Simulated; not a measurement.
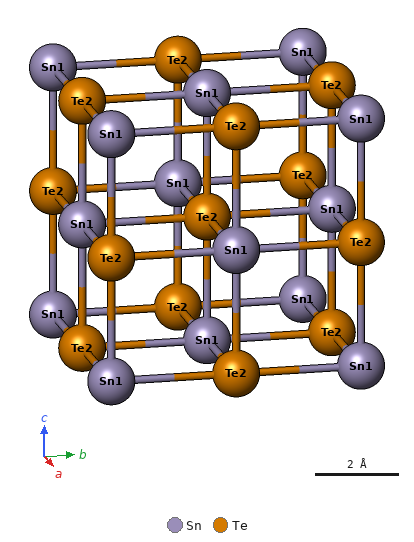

Figure 1. The structure (ball-and-stick view of the cell 4 times as large as that of the calculation, set on its symmetry axes, seen slightly off an axis; atoms are numbered from 1 in the order of the input). Near neighbours in the crystal (not all of them lie inside the picture): Sn has 6 Te at 3.10 Å; Te has 6 Sn at 3.10 Å.

Phonon calculation, with input and output: SnTe (part 1 of 2)

SnTe (Fm-3m, 2 atoms in the cell), computed with DFT, LDA, all-electron LAPW, scalar-relativistic; harmonic phonons by finite displacements, no spin polarisation.

The structure derives from an entry of the Crystallography Open Database. It belongs to a series of runs on one base structure; here: volume scaled by 0.985. Figures and captions count atoms from 1; the log counts them from 0 in places.

Input
```yaml
crystal:
  lattice:
    - [0.0, 3.10247478075, 3.10247478075]
    - [3.10247478075, 0.0, 3.10247478075]
    - [3.10247478075, 3.10247478075, 0.0]
  atoms:
    - { symbol: Sn, position: [0.0, 0.0, 0.0] }
    - { symbol: Te, position: [0.5, 0.5, 0.5] }
kpoints:
  mp_grid: { grid: [10, 10, 10] }
scf:
  occupations: { method: fixed }
hamiltonian:
  xc: lda
  pseudopotentials: { kind: all_electron, lapw: { basis_error: 0.0005 } }
phonons:
  qmesh: [2, 2, 2]
  qpath:
    path:
      - [0.0, 0.0, 0.0]
      - [0.5, 0.0, 0.5]
      - [0.625, 0.25, 0.625]
      - [0.375, 0.375, 0.75]
      - [0.0, 0.0, 0.0]
      - [0.5, 0.5, 0.5]
      - [0.5, 0.25, 0.75]
      - [0.5, 0.0, 0.5]
    npoints: 6
  temperatures: { t_min: 0, t_max: 1000, t_step: 100 }
```

Command:
```bash
dft run input.yaml --threads 2 --pin off --max-ram 6144MiB --backend cpu --events-out ev --progress --plain --runs-dir out
```

Output
```
LAPW: plane waves up to 7.724 Å⁻¹, error target 5.0e-4 eV per atom; small_component_spin mean_spin; Sn in spheres of 1.516 Å, 22 of its electrons in bands, Dirac shells []; Te in spheres of 1.493 Å, 24 of its electrons in bands, Dirac shells [] (how accurate: hamiltonian.pseudopotentials.lapw.basis_error, Limitations)
Engine: dft, aarch64-unknown-linux-gnu
Pseudopotentials: kind: all_electron
Pseudopotential: Sn, LAPW, valence charge 22, lapw/all_electron/scalar/gaussian/Sn, Koelling and Harmon's equation, gaussian nucleus
Pseudopotential: Te, LAPW, valence charge 24, lapw/all_electron/scalar/gaussian/Te, Koelling and Harmon's equation, gaussian nucleus
Functional definition: SPW92
  exchange = slater_x
  correlation = pw_c
davidson cushion auto → on  (no smearing: the cushion is to keep the highest requested band from converging to the state above it; pin scf.eigensolver.cushion to override)
Crystal: 4 atoms, lattice volume = 119.450 Å³
Basis set: ecut = 227.3219959846359 eV, 927 PW (Γ), FFT grids on a1, a2, −a1+a2+a3, exchange–correlation at level 2
Bands: 56, of which v1, the nominal top of the filled ones, is band 46 counted from 1 (45 counted from 0)
Symmetry: 32 space group operations
k-points: 63 of 500
Non-local potential: Sn, projectors of the file, none
Non-local potential: Te, projectors of the file, none
Initial density: superposition of atomic densities (chi_scale 0.1, normalization cell, long waves kept (reshape's long-wave potential 0.00 eV rms))
Initial wavefunctions: plane waves of lowest kinetic energy (no species holds an atomic orbital)
Functional: x = slater, c = lda
iter 1 solved again at ethr=3.69e-4 eV; its pass at ethr=1.00e-1 eV (dr2=3.39e-1 eV) is discarded
SCF iter   1: F=—  HF=-705354.589950 eV  |F-HF|=—  |Δ(HF+E_count)|=         —  Δρ=1.21e-2  dr2=3.40e-1  ethr=3.69e-4  ⟨swp⟩=2.9  Hψ=22617  notcnv=0
preconditioner: auto → Resta (q_TF=auto, 2.612 Å⁻¹)  ε∞=2.5  [insulator: Δε(μ)=0.209 eV  Ē_g=17.547 eV  n_scr=36 (ndim 8)  ℏωp=21.5 eV  f_vac=0.020  ε∞_Penn≈2.5]
SCF iter   2: F=—  HF=-705354.497547 eV  |F-HF|=—  |Δ(HF+E_count)|=   9.24e-2  Δρ=5.87e-3  dr2=6.23e-2  ethr=3.69e-4  ⟨swp⟩=2.0  Hψ=11046  notcnv=0
SCF iter   3: F=—  HF=-705354.488879 eV  |F-HF|=—  |Δ(HF+E_count)|=   8.67e-3  Δρ=2.41e-3  dr2=1.08e-2  ethr=6.77e-5  ⟨swp⟩=2.0  Hψ=11059  notcnv=0  defer=1
iter 4 solved again at ethr=4.01e-7 eV; its pass at ethr=1.17e-5 eV (dr2=3.69e-4 eV) is discarded
SCF iter   4: F=—  HF=-705354.488047 eV  |F-HF|=—  |Δ(HF+E_count)|=   8.32e-4  Δρ=4.70e-4  dr2=3.68e-4  ethr=4.01e-7  ⟨swp⟩=2.1  Hψ=18889  notcnv=0
SCF iter   5: F=—  HF=-705354.487620 eV  |F-HF|=—  |Δ(HF+E_count)|=   4.27e-4  Δρ=1.03e-4  dr2=1.81e-5  ethr=4.00e-7  ⟨swp⟩=2.9  Hψ=11224  notcnv=0
SCF iter   6: F=—  HF=-705354.487623 eV  |F-HF|=—  |Δ(HF+E_count)|=   3.12e-6  Δρ=3.11e-5  dr2=1.54e-6  ethr=1.97e-8  ⟨swp⟩=3.0  Hψ=11324  notcnv=0
SCF iter   7: F=—  HF=-705354.487623 eV  |F-HF|=—  |Δ(HF+E_count)|=   2.42e-7  Δρ=1.11e-5  dr2=2.43e-7  ethr=1.67e-9  ⟨swp⟩=3.0  Hψ=11618  notcnv=0
SCF iter   8: F=—  HF=-705354.487623 eV  |F-HF|=—  |Δ(HF+E_count)|=   1.83e-7  Δρ=2.59e-6  dr2=1.00e-8  ethr=2.64e-10  ⟨swp⟩=3.0  Hψ=11346  notcnv=0
SCF iter   9: F=-705354.487623 eV  HF=-705354.487623 eV  |F-HF|=2.33e-10  |Δ(HF+E_count)|=   6.05e-9  Δρ=3.18e-7  dr2=1.61e-10  ethr=1.09e-11  ⟨swp⟩=3.0  Hψ=11869  notcnv=0
SCF 1 converged in 9 iterations: F = -705354.487623 eV  dr2 = 1.61e-10
Symmetry: 2 space group operations
k-points: 141 of 500 (time reversal used)
Initial density: handed on by an earlier stage of this run
Initial wavefunctions: plane waves of lowest kinetic energy (no species holds an atomic orbital; no wavefunctions were taken with the density)
iter 1 solved again at ethr=5.31e-8 eV; its pass at ethr=1.00e-1 eV (dr2=4.88e-5 eV) is discarded
SCF iter   1: F=—  HF=-705354.487589 eV  |F-HF|=—  |Δ(HF+E_count)|=         —  Δρ=1.55e-4  dr2=3.24e-5  ethr=5.31e-8  ⟨swp⟩=5.4  Hψ=67270  notcnv=0
preconditioner: auto → Resta (q_TF=auto, 2.612 Å⁻¹)  ε∞=2.5  [insulator: Δε(μ)=0.243 eV  Ē_g=17.734 eV  n_scr=36 (ndim 8)  ℏωp=21.5 eV  f_vac=0.049  ε∞_Penn≈2.5]
SCF iter   2: F=—  HF=-705354.487582 eV  |F-HF|=—  |Δ(HF+E_count)|=   7.10e-6  Δρ=8.37e-5  dr2=8.48e-6  ethr=3.52e-8  ⟨swp⟩=2.0  Hψ=24783  notcnv=0
iter 3 solved again at ethr=5.10e-10 eV; its pass at ethr=9.22e-9 eV (dr2=4.69e-7 eV) is discarded
SCF iter   3: F=—  HF=-705354.487580 eV  |F-HF|=—  |Δ(HF+E_count)|=   1.35e-6  Δρ=1.81e-5  dr2=4.68e-7  ethr=5.10e-10  ⟨swp⟩=2.1  Hψ=42336  notcnv=0
SCF iter   4: F=—  HF=-705354.487580 eV  |F-HF|=—  |Δ(HF+E_count)|=   1.18e-7  Δρ=3.90e-6  dr2=2.83e-8  ethr=5.09e-10  ⟨swp⟩=3.0  Hψ=25202  notcnv=0
SCF iter   5: F=—  HF=-705354.487580 eV  |F-HF|=—  |Δ(HF+E_count)|=   3.38e-9  Δρ=1.16e-6  dr2=4.39e-9  ethr=3.07e-11  ⟨swp⟩=3.0  Hψ=25782  notcnv=0
SCF iter   6: F=-705354.487580 eV  HF=-705354.487580 eV  |F-HF|=1.16e-10  |Δ(HF+E_count)|=   2.56e-9  Δρ=3.20e-7  dr2=1.80e-10  ethr=5.99e-12 (applied; sched 4.77e-12)  ⟨swp⟩=3.0  Hψ=25221  notcnv=0
SCF 2 converged in 6 iterations: F = -705354.487580 eV  dr2 = 1.80e-10
iter 1 solved again at ethr=8.59e-8 eV; its pass at ethr=1.00e-1 eV (dr2=7.90e-5 eV) is discarded
SCF iter   1: F=—  HF=-705354.487563 eV  |F-HF|=—  |Δ(HF+E_count)|=         —  Δρ=1.75e-4  dr2=6.26e-5  ethr=8.59e-8  ⟨swp⟩=5.3  Hψ=66733  notcnv=0
SCF iter   2: F=—  HF=-705354.487547 eV  |F-HF|=—  |Δ(HF+E_count)|=   1.61e-5  Δρ=9.09e-5  dr2=1.27e-5  ethr=6.80e-8  ⟨swp⟩=2.6  Hψ=24888  notcnv=0
iter 3 solved again at ethr=1.25e-9 eV; its pass at ethr=1.38e-8 eV (dr2=1.15e-6 eV) is discarded
SCF iter   3: F=—  HF=-705354.487544 eV  |F-HF|=—  |Δ(HF+E_count)|=   3.09e-6  Δρ=2.39e-5  dr2=1.15e-6  ethr=1.25e-9  ⟨swp⟩=2.0  Hψ=42334  notcnv=0
SCF iter   4: F=—  HF=-705354.487544 eV  |F-HF|=—  |Δ(HF+E_count)|=   2.57e-7  Δρ=5.54e-6  dr2=6.80e-8  ethr=1.25e-9  ⟨swp⟩=3.0  Hψ=25466  notcnv=0
SCF iter   5: F=—  HF=-705354.487544 eV  |F-HF|=—  |Δ(HF+E_count)|=   3.14e-9  Δρ=1.63e-6  dr2=4.08e-9  ethr=7.39e-11  ⟨swp⟩=3.0  Hψ=25529  notcnv=0
SCF iter   6: F=-705354.487544 eV  HF=-705354.487544 eV  |F-HF|=5.82e-10  |Δ(HF+E_count)|=   1.75e-9  Δρ=4.30e-7  dr2=2.76e-10  ethr=5.83e-12 (applied; sched 4.43e-12)  ⟨swp⟩=2.7  Hψ=24932  notcnv=0
SCF 3 converged in 6 iterations: F = -705354.487544 eV  dr2 = 2.76e-10
Basis set: ecut = 227.3219959846359 eV, 923 PW (Γ), FFT grids on a1, a2, −a2+a3, exchange–correlation at level 2
Symmetry: 24 space group operations
k-points: 58 of 500
iter 1 solved again at ethr=3.68e-4 eV; its pass at ethr=1.00e-1 eV (dr2=3.39e-1 eV) is discarded
SCF iter   1: F=—  HF=-705354.589957 eV  |F-HF|=—  |Δ(HF+E_count)|=         —  Δρ=1.21e-2  dr2=3.40e-1  ethr=3.68e-4  ⟨swp⟩=2.9  Hψ=20848  notcnv=0
preconditioner: auto → Resta (q_TF=auto, 2.612 Å⁻¹)  ε∞=2.5  [insulator: Δε(μ)=0.209 eV  Ē_g=17.555 eV  n_scr=28 (ndim 8)  ℏωp=21.5 eV  f_vac=0.021  ε∞_Penn≈2.5]
SCF iter   2: F=—  HF=-705354.497541 eV  |F-HF|=—  |Δ(HF+E_count)|=   9.24e-2  Δρ=5.87e-3  dr2=6.23e-2  ethr=3.68e-4  ⟨swp⟩=2.0  Hψ=10173  notcnv=0
SCF iter   3: F=—  HF=-705354.488878 eV  |F-HF|=—  |Δ(HF+E_count)|=   8.66e-3  Δρ=2.41e-3  dr2=1.07e-2  ethr=6.77e-5  ⟨swp⟩=2.0  Hψ=10184  notcnv=0
iter 4 solved again at ethr=4.00e-7 eV; its pass at ethr=1.17e-5 eV (dr2=3.68e-4 eV) is discarded
SCF iter   4: F=—  HF=-705354.488047 eV  |F-HF|=—  |Δ(HF+E_count)|=   8.31e-4  Δρ=4.70e-4  dr2=3.68e-4  ethr=4.00e-7  ⟨swp⟩=2.1  Hψ=17379  notcnv=0
SCF iter   5: F=—  HF=-705354.487620 eV  |F-HF|=—  |Δ(HF+E_count)|=   4.27e-4  Δρ=1.03e-4  dr2=1.81e-5  ethr=4.00e-7  ⟨swp⟩=2.9  Hψ=10336  notcnv=0
SCF iter   6: F=—  HF=-705354.487623 eV  |F-HF|=—  |Δ(HF+E_count)|=   3.10e-6  Δρ=3.11e-5  dr2=1.53e-6  ethr=1.96e-8  ⟨swp⟩=3.0  Hψ=10416  notcnv=0
SCF iter   7: F=—  HF=-705354.487623 eV  |F-HF|=—  |Δ(HF+E_count)|=   2.42e-7  Δρ=1.10e-5  dr2=2.42e-7  ethr=1.67e-9  ⟨swp⟩=3.0  Hψ=10701  notcnv=0
SCF iter   8: F=—  HF=-705354.487623 eV  |F-HF|=—  |Δ(HF+E_count)|=   1.82e-7  Δρ=2.59e-6  dr2=9.98e-9  ethr=2.63e-10  ⟨swp⟩=3.0  Hψ=10440  notcnv=0
SCF iter   9: F=-705354.487623 eV  HF=-705354.487623 eV  |F-HF|=2.33e-10  |Δ(HF+E_count)|=   6.87e-9  Δρ=3.18e-7  dr2=1.60e-10  ethr=1.09e-11  ⟨swp⟩=3.0  Hψ=10927  notcnv=0
SCF 4 converged in 9 iterations: F = -705354.487623 eV  dr2 = 1.60e-10
iter 1 solved again at ethr=5.13e-8 eV; its pass at ethr=1.00e-1 eV (dr2=4.72e-5 eV) is discarded
SCF iter   1: F=—  HF=-705354.487512 eV  |F-HF|=—  |Δ(HF+E_count)|=         —  Δρ=1.34e-4  dr2=2.93e-5  ethr=5.13e-8  ⟨swp⟩=5.5  Hψ=67310  notcnv=0
preconditioner: auto → Resta (q_TF=auto, 2.612 Å⁻¹)  ε∞=2.5  [insulator: Δε(μ)=0.244 eV  Ē_g=17.741 eV  n_scr=28 (ndim 8)  ℏωp=21.5 eV  f_vac=0.046  ε∞_Penn≈2.5]
SCF iter   2: F=—  HF=-705354.487506 eV  |F-HF|=—  |Δ(HF+E_count)|=   5.84e-6  Δρ=7.42e-5  dr2=6.41e-6  ethr=3.19e-8  ⟨swp⟩=2.9  Hψ=24973  notcnv=0
SCF iter   3: F=—  HF=-705354.487506 eV  |F-HF|=—  |Δ(HF+E_count)|=   6.27e-7  Δρ=2.63e-5  dr2=1.92e-6  ethr=6.97e-9  ⟨swp⟩=2.7  Hψ=24913  notcnv=0  defer=1
iter 4 solved again at ethr=9.69e-11 eV; its pass at ethr=2.09e-9 eV (dr2=8.92e-8 eV) is discarded
SCF iter   4: F=—  HF=-705354.487505 eV  |F-HF|=—  |Δ(HF+E_count)|=   3.25e-7  Δρ=7.19e-6  dr2=8.89e-8  ethr=9.69e-11  ⟨swp⟩=2.0  Hψ=42811  notcnv=0
SCF iter   5: F=—  HF=-705354.487505 eV  |F-HF|=—  |Δ(HF+E_count)|=  6.98e-10  Δρ=1.92e-6  dr2=4.75e-9  ethr=9.66e-11  ⟨swp⟩=2.7  Hψ=24889  notcnv=0
SCF iter   6: F=-705354.487505 eV  HF=-705354.487505 eV  |F-HF|=0.00e0  |Δ(HF+E_count)|=  5.82e-10  Δρ=3.90e-7  dr2=3.30e-10  ethr=5.93e-12 (applied; sched 5.16e-12)  ⟨swp⟩=3.0  Hψ=25264  notcnv=0
SCF 5 converged in 6 iterations: F = -705354.487505 eV  dr2 = 3.30e-10
iter 1 solved again at ethr=1.19e-7 eV; its pass at ethr=1.00e-1 eV (dr2=1.09e-4 eV) is discarded
```

The LDA phonon run behind this took 8.5 min of wall time on 2 threads of Arm Neoverse V2, with a peak memory of 1.3 GiB. The host was shared with other jobs. The program was a development build.
